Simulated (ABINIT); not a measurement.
# Beyond one shot: LiF (Griceite), part 5 of 5

How far does self-consistency move the gap of LiF (Griceite)?

ABINIT 10.8.3; PBE and many-body steps on it, plane waves. Known limits of the many-body steps: not at the basis limit.

So far. Step 26 (QSGW, cycle 8): Against the cycle before, the gap moves by −0.021 eV.

### 28. Screening, 6×6×6 mesh, 80 bands, screening to 217.7 eV

This step: RPA screening on PBE from quasiparticle energies and orbitals, plane waves, norm-conserving pseudopotentials.

run.abi reads:

```
acell 3*1.0 Angstrom
rprim 
  -0.000000000000 2.014000000000 2.014000000000
  2.014000000000 -0.000000000000 2.014000000000
  2.014000000000 2.014000000000 -0.000000000000
ntypat 2
znucl 3 9
natom 2
typat 1 2
xred 
  0.000000000000 0.000000000000 0.000000000000
  0.500000000000 0.500000000000 0.500000000000
pp_dirpath "pseudos"
pseudos "Li.upf, F.upf"
ecut 36
ngkpt 6 6 6
nshiftk 1
shiftk 0 0 0
kptopt 1
chksymbreak 0
istwfk *1
occopt 1
irdwfk 1
optdriver 3
nband 80
ecuteps 8
inclvkb 2
awtr 1
symchi 1
irdqps 1
gwcalctyp 28
nqptdm 15
qptdm 
  0.1666666667 0.0000000000 0.0000000000
  0.3333333333 0.0000000000 0.0000000000
  0.5000000000 0.0000000000 0.0000000000
  0.1666666667 0.1666666667 0.0000000000
  0.3333333333 0.1666666667 0.0000000000
  0.5000000000 0.1666666667 0.0000000000
  -0.3333333333 0.1666666667 0.0000000000
  -0.1666666667 0.1666666667 0.0000000000
  0.3333333333 0.3333333333 0.0000000000
  0.5000000000 0.3333333333 0.0000000000
  -0.3333333333 0.3333333333 0.0000000000
  0.5000000000 0.5000000000 0.0000000000
  0.5000000000 0.3333333333 0.1666666667
  -0.3333333333 0.3333333333 0.1666666667
  -0.3333333333 0.5000000000 0.1666666667
indata_prefix "in"
outdata_prefix "out"
tmpdata_prefix "tmp"
```

mrgscr.stdin reads:

```
2
merged
q0_SCR
out_SCR
1
```

Launch:

```
> OMP_NUM_THREADS=1 mpirun -n 4 abinit run.abi > log; mrgscr < mrgscr.stdin
```

Log:

```text
.Version 10.8.3 of ABINIT. v10.8.2 released Aug 2026.

 Symmetries : space group Fm -3 m (#225); Bravais cF (face-center cubic)
[... echo of the input left out ...]
== DATASET  1 ==================================================================
-   mpi_nproc: 4, omp_nthreads: 1 (-1 if OMP is not activated)

--- !DatasetInfo
iteration_state: {dtset: 1, }
dimensions: {natom: 2, nkpt: 16, mband: 80, nsppol: 1, nspinor: 1, nspden: 1, mpw: 1158, }
cutoff_energies: {ecut:  36.0, pawecutdg:  -1.0, }
[...]
q-point number  1        q = ( 0.166667, 0.000000, 0.000000) [r.l.u.]
--------------------------------------------------------------------------------
[... chi0 elements left out ...]
  Average fulfillment of the sum rule on Im[epsilon] for q-point    2 :    106.93  [%]

--------------------------------------------------------------------------------
  q-point number  2        q = ( 0.333333, 0.000000, 0.000000) [r.l.u.]
--------------------------------------------------------------------------------
[... chi0 elements left out ...]
  Average fulfillment of the sum rule on Im[epsilon] for q-point    3 :     98.30  [%]

 [... 13 further q-points ...]
```

Elapsed: 84 s, on 4 MPI ranks of Intel Xeon Platinum 8175M at 2.50GHz (Skylake/Cascade Lake), shared host; peak memory 0.69 GiB.

This step gave:

```
plasma frequency                    : 29.05 eV
plane waves in the screening matrix : 113
```

This screening reads the quasiparticle levels of the cycle before.

### 29. QSGW, cycle 9

This step: QSGW on PBE, plane waves, norm-conserving pseudopotentials.

Edit run.abi of step 28 so:

```diff
@@ -23,12 +23,10 @@
 irdwfk 1
-optdriver 3
+optdriver 4
 nband 80
-ecuteps 8
-inclvkb 2
-awtr 1
-symchi 1
-irdqps 1
 gwcalctyp 28
-nqptdm 15
-qptdm 
+ecutsigx 36
+symsigma 0
+nkptgw 16
+kptgw 
+  0.0000000000 0.0000000000 0.0000000000
   0.1666666667 0.0000000000 0.0000000000
@@ -48,2 +46,24 @@
   -0.3333333333 0.5000000000 0.1666666667
+bdgw 
+  1 12
+  1 12
+  1 12
+  1 12
+  1 12
+  1 12
+  1 12
+  1 12
+  1 12
+  1 12
+  1 12
+  1 12
+  1 12
+  1 12
+  1 12
+  1 12
+ecuteps 8
+irdscr 1
+ppmodel 1
+irdqps 1
+rhoqpmix 0.3
 indata_prefix "in"
```

Launch:

```
> OMP_NUM_THREADS=1 mpirun -n 4 abinit run.abi > log
```

Log:

```text
.Version 10.8.3 of ABINIT. v10.8.2 released Aug 2026.

 Symmetries : space group Fm -3 m (#225); Bravais cF (face-center cubic)
[... echo of the input left out ...]
== DATASET  1 ==================================================================
-   mpi_nproc: 4, omp_nthreads: 1 (-1 if OMP is not activated)

--- !DatasetInfo
iteration_state: {dtset: 1, }
dimensions: {natom: 2, nkpt: 16, mband: 80, nsppol: 1, nspinor: 1, nspden: 1, mpw: 1158, }
cutoff_energies: {ecut:  36.0, pawecutdg:  -1.0, }
[...]
.  kptgw no:  3; Maximum DeltaE = (  -0.003  -0.030) for band index:  2
[...]
.  kptgw no: 15; Maximum DeltaE = (   0.004  -0.031) for band index:  2
.  kptgw no: 16; Maximum DeltaE = (   0.011   0.045) for band index:  1

== END DATASET(S) ==============================================================
================================================================================

 -outvars: echo values of variables after computation  --------
           etotal      0.0000000000E+00
            nband          80
             nkpt          16
          spgroup         225
 [... the other variables as echoed above ...]

 Calculation completed.
```

Wall time 11 min (4 MPI ranks); peak memory 0.82 GiB.

Numbers from this step:

| Quantity | Value |
| --- | --- |
| quasiparticle gap on the mesh | 15.29 eV |
| gap of the density functional on the mesh | 9.115 eV |
| k of the valence top | 0, 0, 0 |
| k of the conduction bottom | 0, 0, 0 |
| least direct quasiparticle gap on the computed points | 15.29 eV |

Against the cycle before, the gap moves by −0.008 eV.

### 30. The runs together

Times are wall times on 4 MPI ranks of Intel Xeon Platinum 8175M at 2.50GHz (Skylake/Cascade Lake), shared host, good to a factor of about two. A run's time includes the screening step that it read.

```
          run   mesh  bands  screening cutoff (eV)  DFT gap (eV)  gap on the mesh (eV)  direct (eV)  ε∞ used    time
         G0W0  6×6×6     80                  217.7         9.115                13.324       13.324     1.97    90 s
QSGW, cycle 1  6×6×6     80                  217.7         9.115                14.064       14.064     1.97  12 min
QSGW, cycle 2  6×6×6     80                  217.7         9.115                14.817       14.817     1.74  12 min
QSGW, cycle 3  6×6×6     80                  217.7         9.115                15.165       15.165     1.72  12 min
QSGW, cycle 4  6×6×6     80                  217.7         9.115                15.331       15.331     1.71  12 min
QSGW, cycle 5  6×6×6     80                  217.7         9.115                15.372       15.372     1.71  12 min
QSGW, cycle 6  6×6×6     80                  217.7         9.115                15.352       15.352     1.71  12 min
QSGW, cycle 7  6×6×6     80                  217.7         9.115                15.321       15.321     1.71  13 min
QSGW, cycle 8  6×6×6     80                  217.7         9.115                15.300       15.300     1.71  13 min
QSGW, cycle 9  6×6×6     80                  217.7         9.115                15.292       15.292     1.71  13 min
```

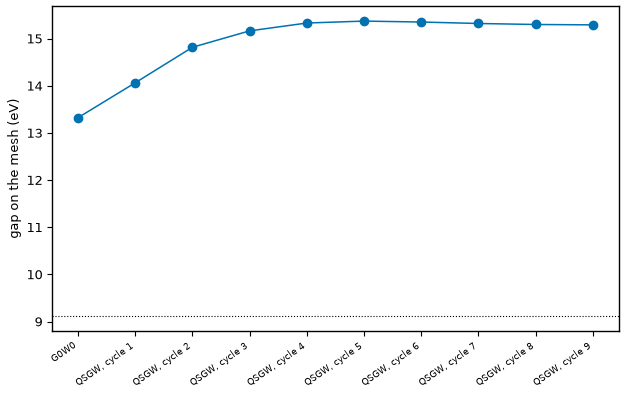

The gap through the cycles; the dotted line is the starting gap.

### 31. What came out

```json
{"G0W0": "13.324 eV", "QSGW, cycle 1": "14.064 eV", "QSGW, cycle 2": "14.817 eV", "QSGW, cycle 3": "15.165 eV", "QSGW, cycle 4": "15.331 eV", "QSGW, cycle 5": "15.372 eV", "QSGW, cycle 6": "15.352 eV", "QSGW, cycle 7": "15.321 eV", "QSGW, cycle 8": "15.300 eV", "QSGW, cycle 9": "15.292 eV", "known limits": "not at the basis limit"}
```

In words: Only the bands that the input lists are updated; the others, empty or deep, keep the functional's energies or take a rigid shift. QSGW ends at 15.29 eV, +1.97 eV from G0W0, after 9 cycles that took 1.8 h beside the first screening; the last moved the gap by 0.008 eV. Bands and cutoff are finite, so the gap is not at the basis limit. The miss can reach some tenths of an eV and take either sign; the mesh is an error of its own. In the updated screening the q = 0 part is built from Kohn-Sham bands under a rigid shift, the other q from the quasiparticle levels.

[Paths, hosts, dates, memory and timing lines, banners, echoed tables and standing remarks are left out of the program output.]

[Logs are printed without paths, hosts, clocks, repeated set-up lines and the standing remarks that a program may print on its own settings, such as how far it seeks lower states.]

[Runs of the session that timed out or met a known fault of the program may be left out.]

[Hosts, paths, dates, database ids (printed as entryN), source tags and the programs' standing remarks are cut or masked in the printed files.]

[G0W0 gaps are taken among the corrected bands and points alone; a level outside them can change the order at an edge.]

[Where the unnamed code stands beside ABINIT at settings called matched, ABINIT's density can come from a denser mesh and the files from another edition; pairs whose starting gaps differed by over 0.03 eV were left out, so agreement reads better than it is.]
